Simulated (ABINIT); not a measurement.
# K2Se (Fm-3m): Bethe-Salpeter spectra with ABINIT, part 2 of 3

Aim: the absorption spectrum of K2Se (Fm-3m) with electron-hole interaction, and what each part of the kernel does.

ABINIT 10.8.3; LDA and many-body steps on it, plane waves. Known limits of the many-body steps: not at the basis limit; exchange with frozen shells missing; no spin-orbit coupling; coarse k mesh; bindings not settled in the k mesh.

So far. Step 5 (Excitons): The lowest state lies at 2.959 eV, 0.753 eV under the direct gap. Step 6 (Triplet (no exchange term)): The lowest triplet lies at 2.877 eV; without spin-orbit coupling triplets are dark, so no spectrum is read.

**7. Beyond Tamm-Dancoff**

Level of this step: Bethe-Salpeter equation on LDA with a scissors shift, plane waves, norm-conserving pseudopotentials (ABINIT).

The input, run.abi:

```
acell 3*1.0 Angstrom
rprim 
  -0.000000000000 3.838000000000 3.838000000000
  3.838000000000 -0.000000000000 3.838000000000
  3.838000000000 3.838000000000 -0.000000000000
ntypat 2
znucl 19 34
natom 3
typat 1 1 2
xred 
  0.250000000000 0.250000000000 0.250000000000
  0.750000000000 0.750000000000 0.750000000000
  0.000000000000 0.000000000000 0.000000000000
pp_dirpath "pseudos"
pseudos "K.upf, Se.upf"
ecut 39
ngkpt 2 2 2
nshiftk 1
shiftk 0 0 0
kptopt 1
chksymbreak 0
istwfk *1
occopt 1
irdwfk 1
optdriver 99
bs_calctype 1
mbpt_sciss 1.674 eV
bs_loband 15
nband 19
bs_exchange_term 1
bs_coulomb_term 11
bs_coupling 1
bs_algorithm 1
bs_freq_mesh 0 8 0.05 eV
zcut 0.15 eV
ecuteps 3.6
ecutwfn 19.5
inclvkb 2
irdscr 1
indata_prefix "in"
outdata_prefix "out"
tmpdata_prefix "tmp"
```

Run with:

```console
OMP_NUM_THREADS=1 mpirun -n 4 abinit run.abi > log
```

Numbers of over 12 decimals in the logs are rounded to 6 here.

The log of the run:

```text
.Version 10.8.3 of ABINIT. v10.8.2 released Aug 2026.

 Symmetries : space group Fm -3 m (#225); Bravais cF (face-center cubic)
[... echo of the input left out ...]
== DATASET  1 ==================================================================
-   mpi_nproc: 4, omp_nthreads: 1 (-1 if OMP is not activated)

--- !DatasetInfo
iteration_state: {dtset: 1, }
dimensions: {natom: 3, nkpt: 3, mband: 19, nsppol: 1, nspinor: 1, nspden: 1, mpw: 3142, }
cutoff_energies: {ecut:  19.5, pawecutdg:  -1.0, }
electrons: {nelect:   3.40000000E+01, charge:   0.00000000E+00, occopt:   1.00000000E+00, tsmear:   1.00000000E-02, }

 Exciton: Calculation of dielectric properties by solving the Bethe-Salpeter equation
 in frequency domain and reciprocal space on a transitions basis set.
 Based on a program developed by L. Reining, V. Olevano, F. Sottile,
 S. Albrecht, and G. Onida. Incorporated in ABINIT by M. Giantomassi.

.Using double precision arithmetic ; gwpc =  8

[... cell and pseudopotentials left out ...]
--------------------------------------------------------------------------------

 ==== K-mesh for the wavefunctions ====
 Number of points in the irreducible wedge :     3
[... list of points left out ...]
 Together with 48 symmetry operations and time-reversal symmetry
 yields     8 points in the full Brillouin Zone.

 ==== Q-mesh for the screening function ====
 Number of points in the irreducible wedge :     3
[... list of points left out ...]
 Together with 48 symmetry operations and time-reversal symmetry
 yields     8 points in the full Brillouin Zone.

 vcoul_init : cutoff-mode = AUXILIARY_FUNCTION
 q-points for optical limit:   1
     1)      0.000010    0.000020    0.000030
 setmesh: FFT mesh size selected  =    30x   30x   30
[...]
q = (  1.332887  0.000000  0.000000) [r.l.u.]
 q = (  0.000000  1.332887  0.000000) [r.l.u.]
 q = (  0.000000  0.000000  1.332887) [r.l.u.]
 q = (  0.000000  1.154314  1.154314) [r.l.u.]
 q = (  1.154314  0.000000  1.154314) [r.l.u.]
 q = (  1.154314  1.154314  0.000000) [r.l.u.]
 Number of electrons calculated from density =   33.8492; Expected =   34.0000
 average of density, n =  0.044362
 r_s =    1.7524
 omega_plasma =   20.3170 [eV]

. Writing resonant excitonic Hamiltonian on file out_BSR; file size=   0.00 [Gb].
. Writing coupling excitonic Hamiltonian on file out_BSC; file size=   0.00 [Gb].
. Direct diagonalization of the full excitonic Hamiltonian, Matrix size= 96
. Using LAPACK sequential version to solve FHv = ev with H positive definite.
 First excitonic eigenvalue:    2.96 [eV].
 Last  excitonic eigenvalue:    6.70 [eV].

 GW  direct gap       3.71  0.00 [eV]
 EXC direct gap       2.96  0.00 [eV]
 EXC binding energy   0.75  0.00 [eV]

 Excitonic eigenvalues up to the GW energy gap [eV]
 49 (  2.96  0.00)
 50 (  2.96  0.00)
 51 (  2.96  0.00)

 Macroscopic dielectric function:
 omega [eV] <KS_RPA_nlf>  <GW_RPA_nlf>  <BSE>
   0.0000   4.4795   0.0000   3.1738   0.0000   3.6143  -0.0000
   0.0500   4.4809   0.0083   3.1740   0.0016   3.6148   0.0033
   0.1000   4.4849   0.0166   3.1749   0.0033   3.6164   0.0066
[...]
0.4000   4.5689   0.0708   3.1913   0.0133   3.6496   0.0272
   0.4500   4.5936   0.0811   3.1960   0.0151   3.6592   0.0309

 Writing KS-RPA macroscopic dielectric function without local fields to file: out_RPA_NLF_MDF
 Writing GW-RPA macroscopic dielectric function without local fields to file: out_GW_NLF_MDF
 Writing EXC Macroscopic dielectric function to file: out_EXC_MDF

== END DATASET(S) ==============================================================
================================================================================

 -outvars: echo values of variables after computation  --------
           etotal      0.0000000000E+00
            nband          19
             nkpt           3
          spgroup         225
 [... the other variables as echoed above ...]

 Calculation completed.
```

This step gave:

- direct gap of the transition levels: 3.712 eV
- transitions in the window: 48
- lowest state: 2.96 eV
- binding of the lowest state below the direct gap: 0.7518 eV
- Coulomb term of one mesh cell: 0.8920 eV

The binding is 0.84 times the screened Coulomb term of one mesh cell (0.89 eV), so it is not shown settled.

The lowest state lies at 2.960 eV, 0.752 eV under the direct gap.

**8. Model screening**

run.abi: that of step 7 with these lines changed.

```diff
@@ -28,8 +28,8 @@
 bs_loband 15
-nband 19
+nband 21
 bs_exchange_term 1
-bs_coulomb_term 11
-bs_coupling 1
-bs_algorithm 1
-bs_freq_mesh 0 8 0.05 eV
+bs_coulomb_term 21
+bs_coupling 0
+bs_algorithm 2
+bs_freq_mesh 0 10 0.1 eV
 zcut 0.15 eV
@@ -38,3 +38,6 @@
 inclvkb 2
-irdscr 1
+mdf_epsinf 4.74
+irdden 1
+bs_haydock_niter 300
+bs_haydock_tol -0.02 0
 indata_prefix "in"
```

The log of the run:

```text
.Version 10.8.3 of ABINIT. v10.8.2 released Aug 2026.

 Symmetries : space group Fm -3 m (#225); Bravais cF (face-center cubic)
[... echo of the input left out ...]
== DATASET  1 ==================================================================
-   mpi_nproc: 4, omp_nthreads: 1 (-1 if OMP is not activated)

--- !DatasetInfo
iteration_state: {dtset: 1, }
dimensions: {natom: 3, nkpt: 3, mband: 21, nsppol: 1, nspinor: 1, nspden: 1, mpw: 3142, }
cutoff_energies: {ecut:  19.5, pawecutdg:  -1.0, }
[...]
0.1000   4.7831   0.0169   3.4034   0.0034   3.8277   0.0061
   0.2000   4.7998   0.0342   3.4068   0.0068   3.8338   0.0123
[...]
0.8000   5.1816   0.1795   3.4773   0.0294   3.9627   0.0552
   0.9000   5.3100   0.2201   3.4982   0.0338   4.0020   0.0642

== END DATASET(S) ==============================================================
================================================================================

 -outvars: echo values of variables after computation  --------
           etotal      0.0000000000E+00
            nband          21
             nkpt           3
          spgroup         225
 [... the other variables as echoed above ...]

 Calculation completed.
```

This step gave:

```yaml
direct_gap_of_the_transition_levels: 3.712 eV
transitions_in_the_window: 96
coulomb_term_of_one_mesh_cell: 0.8920 eV
```

The ε₂ has structure finer than the step of the table below, so its rows give means over 0.5 eV, whole bins alone (the curve runs from 0 to 10 eV). Peaks (eV: height): BSE 3.00: 14.3, 5.30: 9.74, 6.40: 6.09; no electron-hole interaction 3.70: 13.1, 6.00: 11.4, 7.10: 5.12; Kohn-Sham, no shift 2.00: 12.4, 3.20: 2.81, 4.30: 11.6, 5.40: 5.35.

Mean over the three Cartesian directions of q; broadening 0.15 eV; transition window only. Limits: finite bands, cutoff and mesh; exchange with frozen shells missing; no spin-orbit coupling; coarse k mesh; exciton not shown settled in the k mesh. The ε₂ by photon energy; means over each step:

```csv
photon energy (eV),BSE,no electron-hole interaction,"Kohn-Sham, no shift"
0.5,0.0324,0.0177,0.0971
1.0,0.0757,0.0388,0.290
1.5,0.154,0.0691,1.25
2.0,0.358,0.122,7.95
2.5,1.54,0.242,1.95
3.0,8.74,0.702,1.67
3.5,1.85,5.88,1.61
4.0,1.40,4.41,5.24
4.5,1.28,1.23,7.53
5.0,4.68,1.90,4.18
5.5,5.88,3.11,3.36
6.0,3.83,8.07,1.12
6.5,4.32,5.18,0.358
7.0,1.94,3.91,0.146
7.5,0.716,1.40,0.0884
8.0,0.201,0.636,0.0606
8.5,0.110,0.187,0.0444
9.0,0.0716,0.107,0.0339
9.5,0.0511,0.0714,0.0267
```

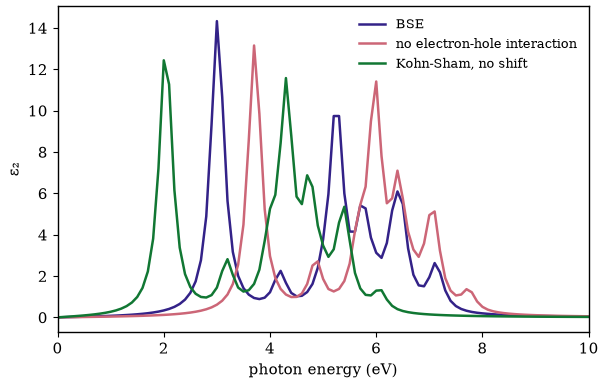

ε₂ against photon energy.

**9. Empty states on the mesh, 4×4×4 mesh, 32 bands**

This step: DFT, LDA, plane waves, norm-conserving pseudopotentials.

The input, run.abi:

```
acell 3*1.0 Angstrom
rprim 
  -0.000000000000 3.838000000000 3.838000000000
  3.838000000000 -0.000000000000 3.838000000000
  3.838000000000 3.838000000000 -0.000000000000
ntypat 2
znucl 19 34
natom 3
typat 1 1 2
xred 
  0.250000000000 0.250000000000 0.250000000000
  0.750000000000 0.750000000000 0.750000000000
  0.000000000000 0.000000000000 0.000000000000
pp_dirpath "pseudos"
pseudos "K.upf, Se.upf"
ecut 39
ngkpt 4 4 4
nshiftk 1
shiftk 0.11 0.21 0.31
kptopt 3
chksymbreak 0
iscf -2
irdden 1
istwfk *1
nband 32
nbdbuf 4
tolwfr 1e-09
nstep 60
prtvol 0
indata_prefix "in"
outdata_prefix "out"
tmpdata_prefix "tmp"
```

The log of the run:

```text
.Version 10.8.3 of ABINIT. v10.8.2 released Aug 2026.

 Symmetries : space group Fm -3 m (#225); Bravais cF (face-center cubic)
[... echo of the input left out ...]
== DATASET  1 ==================================================================
-   mpi_nproc: 4, omp_nthreads: 1 (-1 if OMP is not activated)

--- !DatasetInfo
iteration_state: {dtset: 1, }
dimensions: {natom: 3, nkpt: 64, mband: 32, nsppol: 1, nspinor: 1, nspden: 1, mpw: 8907, }
cutoff_energies: {ecut:  39.0, pawecutdg:  -1.0, }
[...]
0.03486    0.11355    0.22880    0.23005    0.29920    0.30233    0.30419    0.31319
   0.31737    0.31857    0.38810    0.38894    0.38976    0.43331    0.43584    0.44363
 prteigrs : prtvol=0 or 1, do not print more k-points.

== END DATASET(S) ==============================================================
================================================================================

 -outvars: echo values of variables after computation  --------
            nband          32
             nkpt          64
          spgroup         225
 [... the other variables as echoed above ...]

 Calculation completed.
```

This step gave:

- gap: 2.005 eV
- k of the valence top: -0.4725, -0.4475, 0.0775
- k of the conduction bottom: 0.0275, 0.0525, 0.0775
- least direct gap: 2.141 eV
- k points computed: 64
- lowest point of the top converged band, above the valence top: 8.875 eV

On this mesh the gap is 2.005 eV.

**10. Denser, shifted k mesh (4×4×4)**

This step: Bethe-Salpeter equation on LDA with a scissors shift, plane waves, norm-conserving pseudopotentials.

run.abi: that of step 9 with these lines changed.

```diff
@@ -21,10 +21,23 @@
 chksymbreak 0
-iscf -2
+istwfk *1
+occopt 1
+irdwfk 1
+optdriver 99
+bs_calctype 1
+mbpt_sciss 1.674 eV
+bs_loband 15
+nband 23
+bs_exchange_term 1
+bs_coulomb_term 21
+bs_coupling 0
+bs_algorithm 2
+bs_freq_mesh 0 10 0.1 eV
+zcut 0.15 eV
+ecuteps 3
+ecutwfn 19.5
+inclvkb 2
+mdf_epsinf 4.74
 irdden 1
-istwfk *1
-nband 32
-nbdbuf 4
-tolwfr 1e-09
-nstep 60
-prtvol 0
+bs_haydock_niter 300
+bs_haydock_tol -0.02 0
 indata_prefix "in"
```

The log of the run:

```text
.Version 10.8.3 of ABINIT. v10.8.2 released Aug 2026.

 Symmetries : space group Fm -3 m (#225); Bravais cF (face-center cubic)
[... echo of the input left out ...]
== DATASET  1 ==================================================================
-   mpi_nproc: 4, omp_nthreads: 1 (-1 if OMP is not activated)

--- !DatasetInfo
iteration_state: {dtset: 1, }
dimensions: {natom: 3, nkpt: 64, mband: 23, nsppol: 1, nspinor: 1, nspden: 1, mpw: 3150, }
cutoff_energies: {ecut:  19.5, pawecutdg:  -1.0, }
[...]
0.1000   3.2379   0.0045   2.5989   0.0014   2.7844   0.0021
   0.2000   3.2424   0.0091   2.6003   0.0028   2.7865   0.0042
[...]
0.8000   3.3387   0.0417   2.6290   0.0118   2.8297   0.0179
   0.9000   3.3684   0.0489   2.6374   0.0134   2.8424   0.0205

== END DATASET(S) ==============================================================
================================================================================

 -outvars: echo values of variables after computation  --------
           etotal      0.0000000000E+00
            nband          23
             nkpt          64
          spgroup         225
 [... the other variables as echoed above ...]

 Calculation completed.
```

This step gave:

- direct gap of the transition levels: 3.816 eV
- transitions in the window: 1152
- Coulomb term of one mesh cell: 0.4460 eV

**11. Empty states on the mesh, 4×4×4 mesh, 32 bands**

This step: DFT, LDA, plane waves, norm-conserving pseudopotentials.

run.abi: that of step 10 with these lines changed.

```diff
@@ -21,23 +21,10 @@
 chksymbreak 0
+iscf -2
+irdden 1
 istwfk *1
-occopt 1
-irdwfk 1
-optdriver 99
-bs_calctype 1
-mbpt_sciss 1.674 eV
-bs_loband 15
-nband 23
-bs_exchange_term 1
-bs_coulomb_term 21
-bs_coupling 0
-bs_algorithm 2
-bs_freq_mesh 0 10 0.1 eV
-zcut 0.15 eV
-ecuteps 3
-ecutwfn 19.5
-inclvkb 2
-mdf_epsinf 4.74
-irdden 1
-bs_haydock_niter 300
-bs_haydock_tol -0.02 0
+nband 32
+nbdbuf 4
+tolwfr 1e-09
+nstep 60
+prtvol 0
 indata_prefix "in"
```

The log of the run:

```text
.Version 10.8.3 of ABINIT. v10.8.2 released Aug 2026.

 Symmetries : space group Fm -3 m (#225); Bravais cF (face-center cubic)
[... echo of the input left out ...]
== DATASET  1 ==================================================================
-   mpi_nproc: 4, omp_nthreads: 1 (-1 if OMP is not activated)

--- !DatasetInfo
iteration_state: {dtset: 1, }
dimensions: {natom: 3, nkpt: 64, mband: 32, nsppol: 1, nspinor: 1, nspden: 1, mpw: 8907, }
cutoff_energies: {ecut:  39.0, pawecutdg:  -1.0, }
[...]
0.03486    0.11355    0.22880    0.23005    0.29920    0.30233    0.30419    0.31319
   0.31737    0.31857    0.38810    0.38894    0.38976    0.43331    0.43584    0.44363
 prteigrs : prtvol=0 or 1, do not print more k-points.

== END DATASET(S) ==============================================================
================================================================================

 -outvars: echo values of variables after computation  --------
            nband          32
             nkpt          64
          spgroup         225
 [... the other variables as echoed above ...]

 Calculation completed.
```

Numbers from this step:

| Quantity | Value |
| --- | --- |
| gap | 2.005 eV |
| k of the valence top | -0.4725, -0.4475, 0.0775 |
| k of the conduction bottom | 0.0275, 0.0525, 0.0775 |
| least direct gap | 2.141 eV |
| k points computed | 64 |
| lowest point of the top converged band, above the valence top | 8.875 eV |

On this mesh the gap is 2.005 eV.

**12. Denser, shifted k mesh (4×4×4)**

This step: Bethe-Salpeter equation on LDA with a scissors shift, plane waves, norm-conserving pseudopotentials.

run.abi: that of step 11 with these lines changed.

```diff
@@ -21,10 +21,23 @@
 chksymbreak 0
-iscf -2
+istwfk *1
+occopt 1
+irdwfk 1
+optdriver 99
+bs_calctype 1
+mbpt_sciss 1.674 eV
+bs_loband 15
+nband 23
+bs_exchange_term 1
+bs_coulomb_term 21
+bs_coupling 0
+bs_algorithm 2
+bs_freq_mesh 0 10 0.1 eV
+zcut 0.15 eV
+ecuteps 3
+ecutwfn 19.5
+inclvkb 2
+mdf_epsinf 4.74
 irdden 1
-istwfk *1
-nband 32
-nbdbuf 4
-tolwfr 1e-09
-nstep 60
-prtvol 0
+bs_haydock_niter 300
+bs_haydock_tol -0.02 0
 indata_prefix "in"
```

The log of the run:

```text
.Version 10.8.3 of ABINIT. v10.8.2 released Aug 2026.

 Symmetries : space group Fm -3 m (#225); Bravais cF (face-center cubic)
[... echo of the input left out ...]
== DATASET  1 ==================================================================
-   mpi_nproc: 4, omp_nthreads: 1 (-1 if OMP is not activated)

--- !DatasetInfo
iteration_state: {dtset: 1, }
dimensions: {natom: 3, nkpt: 64, mband: 23, nsppol: 1, nspinor: 1, nspden: 1, mpw: 3150, }
cutoff_energies: {ecut:  19.5, pawecutdg:  -1.0, }
[...]
0.1000   3.2379   0.0045   2.5989   0.0014   2.7844   0.0021
   0.2000   3.2424   0.0091   2.6003   0.0028   2.7865   0.0042
[...]
0.8000   3.3387   0.0417   2.6290   0.0118   2.8297   0.0179
   0.9000   3.3684   0.0489   2.6374   0.0134   2.8424   0.0205

== END DATASET(S) ==============================================================
================================================================================

 -outvars: echo values of variables after computation  --------
           etotal      0.0000000000E+00
            nband          23
             nkpt          64
          spgroup         225
 [... the other variables as echoed above ...]

 Calculation completed.
```

Numbers from this step:

```
direct gap of the transition levels : 3.816 eV
transitions in the window           : 1152
Coulomb term of one mesh cell       : 0.4460 eV
```

[end of part 2 of 3]

[Paths, hosts, dates, memory and timing lines, banners, echoed tables and standing remarks are left out of the program output.]

[Logs are printed without paths, hosts, clocks, repeated set-up lines and the standing remarks that a program may print on its own settings, such as how far it seeks lower states.]

[Runs of the session that timed out or met a known fault of the program may be left out.]

[Hosts, paths, dates, database ids (printed as entryN), source tags and the programs' standing remarks are cut or masked in the printed files.]

[G0W0 gaps are taken among the corrected bands and points alone; a level outside them can change the order at an edge.]

[Where the unnamed code stands beside ABINIT at settings called matched, ABINIT's density can come from a denser mesh and the files from another edition; pairs whose starting gaps differed by over 0.03 eV were left out, so agreement reads better than it is.]
